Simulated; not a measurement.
# EuSi2Rh2: easy axis and its convergence

Aim: the direction that the moments of EuSi2Rh2 prefer, and how far the answer is converged.

Calculated with an electronic-structure code; LDA with U = 6 eV on Eu f; plane-wave spin-polarised DFT, collinear, default PAW files, self-consistent single point.

In doubt: warnings of the run leave room for a lower electronic state (in some of the runs), so energies may not be the lowest and differences between runs may mislead.

## (1) The starting structure

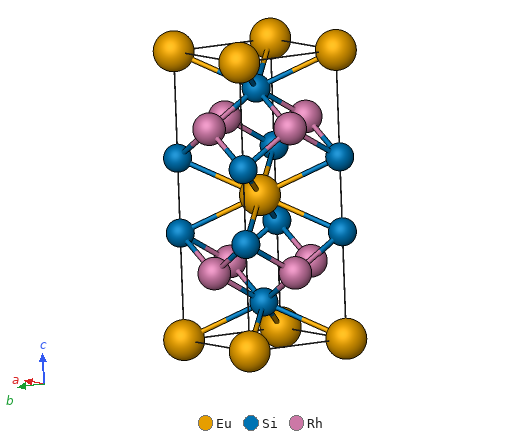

The starting structure, seen from a free direction (europium orange, silicon blue, rhodium pink). This picture shows the conventional cell, with its axes. Some periodic images of atoms are drawn too.

Coordinates:

```cif
data_structure
_symmetry_space_group_name_H-M 'P 1'
_symmetry_Int_Tables_number 1
_cell_length_a 5.8818
_cell_length_b 5.8818
_cell_length_c 5.8818
_cell_angle_alpha 139.231
_cell_angle_beta 139.231
_cell_angle_gamma 59.023
_cell_volume 85.94
loop_
_atom_site_label
_atom_site_type_symbol
_atom_site_fract_x
_atom_site_fract_y
_atom_site_fract_z
_atom_site_occupancy
Eu1 Eu 0.00000 0.00000 0.00000 1
Si2 Si 0.62978 0.62978 0.00000 1
Si3 Si 0.37022 0.37022 0.00000 1
Rh4 Rh 0.75000 0.25000 0.50000 1
Rh5 Rh 0.25000 0.75000 0.50000 1
```

## (2) The magnetic state

The anisotropy is taken about the ferromagnetic state from the start «ferro +», the lowest with moments of 3 typed orders that finished (1 did not); other orders were not tried. Wavevectors q are in fractions of the reciprocal vectors of the smallest cell of the crystal, not of the conventional one.

File input.yaml:

```yaml
crystal:
  lattice:
    - [-2.0487436857, 2.0487436857, 5.1187180252]
    - [2.0487436857, -2.0487436857, 5.1187180252]
    - [2.0487436857, 2.0487436857, -5.1187180252]
  atoms:
    - { symbol: Eu, position: [0.0, 0.0, 0.0], spin: 7.0 }
    - { symbol: Si, position: [0.62977701, 0.62977701, 0.0] }
    - { symbol: Si, position: [0.37022299, 0.37022299, 0.0] }
    - { symbol: Rh, position: [0.75, 0.25, 0.5] }
    - { symbol: Rh, position: [0.25, 0.75, 0.5] }
magnetization:
  spin_polarized: true
kpoints:
  mp_grid: { grid: [12, 12, 12] }
hamiltonian:
  xc: lda
  hubbard: { sites: [{ species: Eu, l: f, u_eff: 6.0 }] }
scf:
  occupations: { method: fermi_dirac, width: 0.1 }
checkpoint:
  write: ground.run
  compress: false
  write_wavefunctions: false
  write_every: 100000
```

The run is started by

```
$ dft run input.yaml --threads 4 --pin off --max-ram 8192MiB --backend cpu --events-out ev --progress --plain --runs-dir out
```

Numbers of over 12 decimals in the logs are rounded to 6 here.

Log:

```text
basis.fft_grid_basis auto: the FFT boxes are laid along the combinations [[1, 0, 1], [0, 1, 1], [0, 0, 1]] of the cell's own vectors, 4.097, 4.097 and 5.882 Å long. The dense box has 30×30×40 points. Along the cell's own vectors, as sized, it would have 40×40×40, 1.78 times as many. Of the 16 symmetry operations that the crystal satisfies within crystal.symmetry.tolerance (time reversal apart; of a slab, those that k [...]
Eu: projections on atomic orbitals take those of the free atom [Kr 4d10] 4f7 5s2 5p6 5d0 6s2, of charge +0.00 (hamiltonian.pseudopotentials.projection_atoms); the dataset's partial waves leave at most 1.0e-3 of an orbital's norm unspanned inside its sphere
Si: projections on atomic orbitals take those of the free atom [Ne] 3s2 3p2, of charge +0.00 (hamiltonian.pseudopotentials.projection_atoms); the dataset's partial waves leave at most 6.1e-8 of an orbital's norm unspanned inside its sphere
Rh: projections on atomic orbitals take those of the free atom [Ar 3d10] 4s2 4p6 4d8 5s1, of charge +0.00 (hamiltonian.pseudopotentials.projection_atoms); the dataset's partial waves leave at most 8.9e-6 of an orbital's norm unspanned inside its sphere
Engine: dft, aarch64-unknown-linux-gnu
Pseudopotentials: kind: paw
Pseudopotential: Eu, paw, valence charge 17, recommended cutoff 420 eV (normal), Eu.paw
Pseudopotential: Si, paw, valence charge 4, recommended cutoff 420 eV (normal), Si.paw
Pseudopotential: Rh, paw, valence charge 17, recommended cutoff 420 eV (normal), Rh.paw
Functional definition: SPW92
  exchange = slater_x
  correlation = pw_c
Crystal: 5 atoms, lattice volume = 85.940 Å³
Basis set: ecut = 420 eV, 1677 PW (Γ), FFT grids on a1+a3, a2+a3, a3
Bands: 43, of which v1, the nominal top of the filled ones, is band 30 counted from 1 (29 counted from 0)
Symmetry: 16 space group operations
Space group: I4/mmm (ITA 139), of the structure as read, at distance tolerance 4.4e-5 Å
Magnetic group: BNS 139.531 (UNI 1191), of the structure as read, at distance tolerance 4.4e-5 Å
k-points: 163 of 1728
Non-local potential: Eu, projectors of the file, l = 0: 3, l = 1: 2, l = 2: 2, l = 3: 3
Non-local potential: Si, projectors of the file, l = 0: 2, l = 1: 2, l = 2: 2
Non-local potential: Rh, projectors of the file, l = 0: 3, l = 1: 2, l = 2: 2, l = 3: 1
PAW form: soft (Blöchl's): semilocal exchange-correlation on the pseudo side does not see the compensation charge
PAW frozen core: Eu, regenerated for the run's functional, and the local potential with it (the file was generated under x = pbe(κ = 0.804, μ = 0.219515), c = pbe(β = 0.066725))
PAW frozen core: Si, regenerated for the run's functional, and the local potential with it (the file was generated under x = pbe(κ = 0.804, μ = 0.219515), c = pbe(β = 0.066725))
PAW frozen core: Rh, regenerated for the run's functional, and the local potential with it (the file was generated under x = pbe(κ = 0.804, μ = 0.219515), c = pbe(β = 0.066725))
PAW one-centre angular grid: Eu, 590 points (default); XC on 64 Gauss nodes
PAW one-centre angular grid: Si, 110 points (default); XC on 64 Gauss nodes
PAW one-centre angular grid: Rh, 590 points (default); XC on 64 Gauss nodes
Initial density: superposition of atomic densities (chi_scale 0.1, normalization cell, long waves kept (reshape's long-wave potential 0.02 eV rms))
Initial wavefunctions: pseudopotential atomic-orbital guess
Functional: x = slater, c = lda
SCF iter   1: F=—  HF=-22347.409660 eV  |F-HF|=—  |Δ(HF+E_count)|=         —  Δρ=8.25e-2 (↑8.25e-2 ↓7.29e-2)  dr2=2.73e1  dr2_m=5.23e-1  M=6.965 μB ∫|m|=7.145 μB  β_m=0.30  ethr=3.10e-3  ⟨swp⟩=6.3  Hψ=57165  notcnv=0  defer=122
preconditioner: auto → Kerker (q_TF=auto, 2.563 Å⁻¹)  [metal: Δε(μ)=0.008 eV  Ē_g=10.414 eV  σ=0.100 eV  W_gap=0.02  n_scr=32 (ndim 8)  ℏωp=25.6 eV  f_vac=0.000  D(μ)=2.18/eV (n_scr^D=10)]
[...]
SCF iter   8: F=—  HF=-22345.040349 eV  |F-HF|=—  |Δ(HF+E_count)|=   9.22e-5  Δρ=2.44e-4 (↑2.44e-4 ↓1.55e-4)  dr2=2.68e-4  dr2_m=5.81e-6  M=7.085 μB ∫|m|=7.150 μB  β_m=0.91  ethr=1.13e-6  ⟨swp⟩=1.2  Hψ=14122  notcnv=0
Initial density: handed on by an earlier stage of this run
iter 1 solved again at ethr=5.54e-7 eV; its pass at ethr=1.69e-6 eV (dr2=3.27e-4 eV) is discarded
SCF iter   1: F=—  HF=-22345.040450 eV  |F-HF|=—  |Δ(HF+E_count)|=         —  Δρ=5.16e-4 (↑5.16e-4 ↓1.59e-4)  dr2=5.49e-4  dr2_m=4.28e-5  M=7.083 μB ∫|m|=7.147 μB  ethr=5.54e-7  ⟨swp⟩=1.5  Hψ=100804  notcnv=0
iteration 1: the SCF starts in the orbital order of the open f shells that the search before it chose, by its bands or by converging an SCF in each of two, with that order's moments; no other order was found more than 0.2 meV higher (one found slightly lower counts as degenerate)
preconditioner: auto → Kerker (q_TF=auto, 2.563 Å⁻¹)  [metal: Δε(μ)=0.004 eV  Ē_g=10.790 eV  σ=0.100 eV  W_gap=0.01  n_scr=32 (ndim 8)  ℏωp=25.6 eV  f_vac=0.000  D(μ)=1.79/eV (n_scr^D=10)]
spin=Collinear: Kerker preconditioning applied to the charge; magnetization (m = ρ↑ − ρ↓) channel mixes plain (no charge-response kernel on spin).
SCF iter   2: F=—  HF=-22345.041402 eV  |F-HF|=—  |Δ(HF+E_count)|=         —  Δρ=1.32e-3 (↑1.32e-3 ↓7.10e-4)  dr2=6.26e-3  dr2_m=1.72e-4  M=7.088 μB ∫|m|=7.155 μB  β_m=0.30  ethr=5.54e-7  ⟨swp⟩=3.2  Hψ=27740  notcnv=0  defer=1
Mixer restart at iter 2: flushing history
SCF iter   3: F=—  HF=-22345.040660 eV  |F-HF|=—  |Δ(HF+E_count)|=   7.42e-4  Δρ=4.59e-4 (↑4.59e-4 ↓2.73e-4)  dr2=1.45e-3  dr2_m=1.25e-5  M=7.087 μB ∫|m|=7.153 μB  β_m=0.36  ethr=5.54e-7  ⟨swp⟩=2.1  Hψ=24075  notcnv=0  defer=19
SCF iter   4: F=—  HF=-22345.040477 eV  |F-HF|=—  |Δ(HF+E_count)|=   1.84e-4  Δρ=1.72e-4 (↑1.72e-4 ↓1.72e-4)  dr2=3.91e-4  dr2_m=1.70e-7  M=7.086 μB ∫|m|=7.152 μB  β_m=0.68  ethr=5.54e-7  ⟨swp⟩=2.0  Hψ=20772  notcnv=0  defer=28
SCF iter   5: F=—  HF=-22345.040345 eV  |F-HF|=—  |Δ(HF+E_count)|=   1.32e-4  Δρ=9.96e-5 (↑9.96e-5 ↓5.19e-5)  dr2=2.13e-5  dr2_m=1.49e-6  M=7.085 μB ∫|m|=7.151 μB  β_m=0.84  ethr=5.54e-7  ⟨swp⟩=2.0  Hψ=20160  notcnv=0  defer=30
SCF iter   6: F=—  HF=-22345.040352 eV  |F-HF|=—  |Δ(HF+E_count)|=   7.11e-6  Δρ=3.12e-5 (↑3.12e-5 ↓3.02e-5)  dr2=3.57e-6  dr2_m=3.44e-8  M=7.085 μB ∫|m|=7.150 μB  β_m=0.87  ethr=3.61e-8  ⟨swp⟩=2.0  Hψ=19717  notcnv=0  defer=29
SCF iter   7: F=—  HF=-22345.040352 eV  |F-HF|=—  |Δ(HF+E_count)|=   6.13e-7  Δρ=1.52e-5 (↑1.52e-5 ↓6.72e-6)  dr2=5.43e-7  dr2_m=2.49e-8  M=7.085 μB ∫|m|=7.150 μB  β_m=0.89  ethr=6.05e-9  ⟨swp⟩=2.0  Hψ=20953  notcnv=0  defer=29
SCF iter   8: F=—  HF=-22345.040352 eV  |F-HF|=—  |Δ(HF+E_count)|=   5.94e-9  Δρ=3.25e-6 (↑3.25e-6 ↓3.20e-6)  dr2=6.95e-8  dr2_m=8.06e-11  M=7.085 μB ∫|m|=7.150 μB  β_m=0.95  ethr=9.20e-10  ⟨swp⟩=2.0  Hψ=19645  notcnv=0  defer=29
SCF iter   9: F=-22345.040352 eV  HF=-22345.040352 eV  |F-HF|=8.15e-9  |Δ(HF+E_count)|=   1.11e-8  Δρ=1.50e-6 (↑1.50e-6 ↓1.24e-6)  dr2=1.02e-8  dr2_m=1.82e-10  M=7.085 μB ∫|m|=7.150 μB  ethr=1.18e-10  ⟨swp⟩=1.5  Hψ=38170  notcnv=0
SCF 1 converged in 9 iterations: F = -22345.040352 eV  dr2 = 1.02e-8
[...]
SCF converged after 17 iterations (8 of them in the search for the orbital order of the open f shells)
Magnetization: 7.0847 μB (33.0423 up, 25.9577 down)
Absolute magnetization: 7.1498 μB (∫|ρ↑−ρ↓|, with the PAW one-centre terms)
Spin contamination: 0.0697 ħ² per cell (⟨S²⟩ above its minimum at these occupations)
Per-site moments (μB) at R_I (Å): [(6.869725, 1.314823), (-0.0024142, 0.985880), (-0.0024142, 0.985880), (-0.007745, 0.985880), (-0.007745, 0.985880)]
Free energy (F): -22345.040352 eV
Harris-Foulkes:  -22345.040352 eV  (|F-HF|=8.15e-9)
Internal energy: -22344.980627 eV  (E = F + TS)
E sigma→0 (E₀):  -22345.010490 eV
Entropy (-TS):   -0.059725 eV (-11.945 meV/atom)
Fermi energy:    14.688982 eV
--- Per-component energies (eV) ---
  E_band       = -307.916162
  E_kinetic    = 1590.822584
  E_local      = -6571.605935  (includes V_loc(G=0)·N_el)
  E_nonlocal   = 1254.940539
  E_hartree    = 2541.144140
  E_xc         = -731.348044
  E_vxc        = -859.369545  (∫ρ·V_xc dr)
  E_hubbard    = 0.259345  (on-site DFT+U / exact-exchange correction)
  E_vhub       = -20.313237  (the Hubbard potential's part of the band-sum identity)
  E_paw        = -14090.960705  (= ΣΔE_a)
  E_vpaw       = -784.686393  (= ΣTr[D̂ρ^β])
  E_aug_tail   = 0.001544  (compensation charges beyond the density's cutoff)
  E_ewald      = -6340.782610
  E_core_change = 2.548514  (= ΣΔE_core)
  E_smearing   = -0.059725  (= −TS)
  E_closure    = 0.000000  (closes the sum)
  Σ components = -22345.040352   (vs F -22345.040352, Δ=0.00e0)
Occupation matrices written to <dir>
```

Wall time 54 s (4 threads of Arm Neoverse V2, shared host); peak memory 1.2 GiB.

Site moment by atom:

| atom | site moment (μB) |
| --- | --- |
| Eu1 | 6.87 |
| Si2 | 0.00 |
| Si3 | 0.00 |
| Rh4 | -0.01 |
| Rh5 | -0.01 |

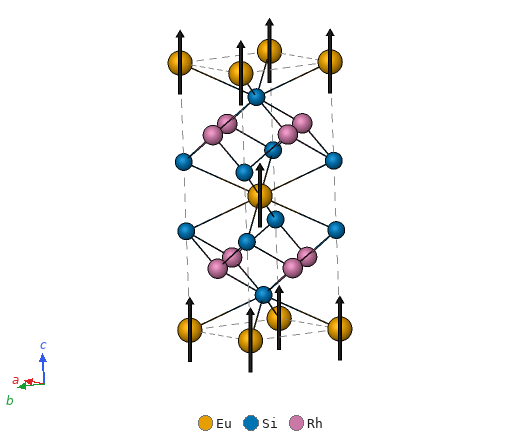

Site moment as arrows, the longest 6.87 μB. Up and down stand for the sign. Arrows give size and sign along the axis of quantisation, drawn up and down the page. Some periodic images of atoms are drawn too.

## (3) Anisotropy on a 14×14×14 mesh

Without spin–orbit coupling the computed energy does not depend on the moments' direction. This run adds it in second variation and turns the moments along several directions.

input.yaml: that of step 2 with these lines changed.

```diff
@@ -6,3 +6,3 @@
   atoms:
-    - { symbol: Eu, position: [0.0, 0.0, 0.0], spin: 7.0 }
+    - { symbol: Eu, position: [0.0, 0.0, 0.0], spin: 6.9 }
     - { symbol: Si, position: [0.62977701, 0.62977701, 0.0] }
@@ -20,6 +20,9 @@
   occupations: { method: fermi_dirac, width: 0.1 }
+  lower_state_search: "off"
+output:
+  eigenstates:
+    nscf_kmesh: { grid: [14, 14, 14] }
+    top_band: c90
+    magnetocrystalline_anisotropy: {}
 checkpoint:
-  write: ground.run
-  compress: false
-  write_wavefunctions: false
-  write_every: 100000
+  read: ground.run
```

Log:

```text
Warning: checkpoint.read: spin seed differs: saved …, current …; the loaded state replaces the seed-built initial guess (but the starting_ns of a DFT+U solve that opens without the state's occupation matrices), so the run may converge into the producing seed's basin, or, where the symmetry group that follows from this deck's starting moments and starting_ns does not hold the saved magnetisation, lose that magnetisation at its first build. Where atoms have moved since the state was saved, this difference can also decide whether moments are moved with them. A self-consistent run of this deck without the state starts from its starting moments and, under a DFT+U term, its starting_ns
[...]
Crystal: 5 atoms, lattice volume = 85.940 Å³
Basis set: ecut = 420 eV, 1677 PW (Γ), FFT grids on a1+a3, a2+a3, a3
Bands: 40, of which v1, the nominal top of the filled ones, is band 30 counted from 1 (29 counted from 0)
Symmetry: 16 space group operations
[...]
k-points: 163 of 1728
[...]
Stability of the state it starts from, as read at its close in the collinear treatment: not read negative (Ritz values of 1 − χ₀K, real part plus size of imaginary part, from 0.86 to 1.2, by its mixing steps under the symmetry group of the SCF that read it); nothing settles its magnetic order
Starting moments: Σ|m| = 6.9 μB on 1 of 5 sites; this step starts from the density that it was given
[...]
SCF iter   1: F=—  HF=-22345.040354 eV  |F-HF|=—  |Δ(HF+E_count)|=         —  Δρ=1.43e-6 (↑1.43e-6 ↓1.22e-6)  dr2=1.01e-8  dr2_m=2.51e-10  M=7.085 μB ∫|m|=7.150 μB  β_m=0.30  ethr=3.56e-7  ⟨swp⟩=3.4  Hψ=94537  notcnv=0
eigensolver tolerance schedule: the retry pair's looser diagonalisation over-reported the residual by 20760.12 of it (diagonalisation noise at an unbounded share of the residual, at the tolerance the schedule requests for it); recorded, not acted on — ethr = c·dr2/N_el stays at c = 1.0e-1
[...]
SCF iter   2: F=—  HF=-22345.040352 eV  |F-HF|=—  |Δ(HF+E_count)|=   2.00e-6  Δρ=7.42e-7 (↑6.95e-7 ↓7.42e-7)  dr2=3.77e-9  dr2_m=1.09e-11  M=7.085 μB ∫|m|=7.150 μB  β_m=0.41  ethr=1.71e-11  ⟨swp⟩=9.3  Hψ=60255  notcnv=0
SCF iter   3: F=-22345.040352 eV  HF=-22345.040352 eV  |F-HF|=8.15e-10  |Δ(HF+E_count)|=  4.47e-10  Δρ=4.37e-7 (↑3.89e-7 ↓4.37e-7)  dr2=1.45e-9  dr2_m=1.87e-12  M=7.085 μB ∫|m|=7.150 μB  ethr=6.39e-12  ⟨swp⟩=1.2  Hψ=28055  notcnv=0
SCF 1 converged in 3 iterations: F = -22345.040352 eV  dr2 = 1.45e-9
[...]
NSCF: frozen V_eff on 244 k-points
Magnetocrystalline anisotropy: 0 of 244 k-points coupled
Magnetocrystalline anisotropy: 64 of 244 k-points coupled
[...]
Magnetocrystalline anisotropy: 244 of 244 k-points coupled
WARN: output.eigenstates.magnetocrystalline_anisotropy: its error can be most of it. The directions' energies differ by 6.78e-5 eV, and taking the induced magnetisation to first order in the spin–orbit coupling leaves an estimated error of 2.68e-4 eV. Compare self-consistent runs with magnetization.spin_orbit
SCF converged after 3 iterations
Magnetization: 7.0847 μB (33.0423 up, 25.9577 down)
Absolute magnetization: 7.1498 μB (∫|ρ↑−ρ↓|, with the PAW one-centre terms)
[...]
Per-site moments (μB) at R_I (Å): [(6.869721, 1.314823), (-0.00241415, 0.985880), (-0.00241415, 0.985880), (-0.00774482, 0.985880), (-0.00774482, 0.985880)]
Free energy (F): -22345.040352 eV
[...]
Internal energy: -22344.980627 eV  (E = F + TS)
E sigma→0 (E₀):  -22345.010490 eV
Entropy (-TS):   -0.059725 eV (-11.945 meV/atom)
Fermi energy:    14.688977 eV
[...]
--- Band table (eV; the first three rows and the last of 326) ---
  k-point 0 ↑: bands = [... 26 lower, 13.2257, 13.2284, 13.2284, 13.3680, 13.5867, 14.0728, 14.0728, 14.5992, ... 6 higher]
  k-point 1 ↑: bands = [... 26 lower, 13.1701, 13.2678, 13.3335, 13.4013, 13.4379, 13.5896, 14.0631, 14.7793, ... 6 higher]
  k-point 2 ↑: bands = [... 26 lower, 13.1149, 13.1482, 13.2888, 13.3358, 13.4472, 13.5699, 14.0512, 14.6524, ... 6 higher]
  k-point 162 ↓: bands = [... 26 lower, 15.4693, 16.7975, 18.2642, 19.0211, 19.4177, 19.4177, 19.7486, 20.3825, ... 6 higher]
Occupation matrices written to <dir>
```

Wall time 2.2 min (4 threads); peak memory 2.9 GiB.

Read from the output:

| Quantity | Value |
| --- | --- |
| free energy | -22345.0404 eV |
| magnetization | 7.085 μB |
| symmetry operations | 16 |
| final state | ferromagnetic |
| electrons in the Hubbard shells | 6.944 electrons |
| kernel scale | 1.005 |
| Goldstone residual | 0.007898 |
| uniaxial constants K1, K2 | 0.05785, 0.008995 meV |
| K1, K2 by tetrahedra | 0.05467, 0.008421 meV |

[end of part 1 of 2]

[Logs and program files are shortened in this print: banners, set-up blocks, solver, clock and traceback lines can be left out without a mark of their own.]

[Logs are printed without paths, hosts, clocks, repeated set-up lines and the standing remarks that a program may print on its own settings, such as how far it seeks lower states.]

[Hosts, paths, dates, database ids (printed as entryN), source tags and the programs' standing remarks are cut or masked in the printed files.]

[Where a cell is said to come from a database of computed structures, the database is the Materials Project.]
